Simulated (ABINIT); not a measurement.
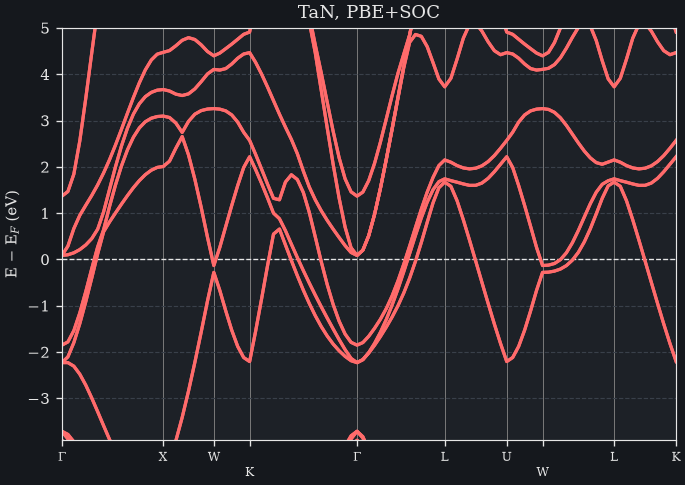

Band structure. Energies are counted from the Fermi level. The path runs straight from each named point to the next.

**What lattice type does the k path imply?**

A face-centred cubic lattice: the path Γ–X–W–K–Γ–L–U–W–L–K runs through the special points of its Brillouin zone.

This input was run:

```
# Datasets: ground state, then fixed potential
ndtset 2

# Pseudopotentials
pp_dirpath "./"
pseudos "Ta.GGA_PBE-JTH.xml, N.GGA_PBE-JTH.xml"

# Structure
acell 3*1.0
rprim
     0.0000000000     4.1787948431     4.1787948431
     4.1787948431     0.0000000000     4.1787948431
     4.1787948431     4.1787948431     0.0000000000
ntypat 2
znucl 73 7
natom 2
typat 1 2
xred
     0.5000000000     0.5000000000     0.5000000000
     0.0000000000     0.0000000000     0.0000000000

# Plane-wave basis
ecut 25.0
pawecutdg 47.0

# Exchange and correlation
ixc 11

# Bands and occupations
occopt 3
tsmear 0.05 eV

# Spin
nspinor 2
nspden 1
pawspnorb 1

# SCF cycle
nstep 100

# Output
iomode 3
prtwf 0
prteig 0
prtebands 0
enunit 1
prtden1 1

# Dataset 1
kptopt1 4
ngkpt1 10 10 10
nshiftk1 1
shiftk1 0.0 0.0 0.0
nband1 26
tolvrs1 1.0e-9

# Dataset 2: bands along G-X-W-K-G-L-U-W-L-K
iscf2 -2
getden2 1
nband2 34
nbdbuf2 2
tolwfr2 1.0e-12
kptopt2 -9
ndivsm2 6
prteig2 1
kptbounds2
     0.0000000000     0.0000000000     0.0000000000
     0.5000000000     0.0000000000     0.5000000000
     0.5000000000     0.2500000000     0.7500000000
     0.3750000000     0.3750000000     0.7500000000
     0.0000000000     0.0000000000     0.0000000000
     0.5000000000     0.5000000000     0.5000000000
     0.6250000000     0.2500000000     0.6250000000
     0.5000000000     0.2500000000     0.7500000000
     0.5000000000     0.5000000000     0.5000000000
     0.3750000000     0.3750000000     0.7500000000
```

System: rocksalt TaN, space group Fm-3m, 2 atoms in the primitive cell.

Computed with ABINIT 10.8.3 (patched build): PBE, JTH PAW PBE v2.0, spin-orbit coupling, no magnetisation, 10×10×10 k mesh, 680 eV cutoff, Fermi-Dirac smearing of 0.05 eV.

**Metal, semiconductor or insulator?**

A metal: 6 spinor bands cross the Fermi level along this path (the two partners of a degenerate pair count as two).

**Which levels at U lie nearest to the Fermi level?**

At U the nearest levels lie 2.21 eV below and 2.22 eV above the Fermi level.

The usual form of TaN is hexagonal.

The PBE band structure with spin-orbit coupling behind this (2 atoms in its input) needed 5 min of wall time on one thread of Arm Neoverse V2. Command: `abinit run.abi > log 2>&1`. The host was shared with other jobs, which can slow a run.
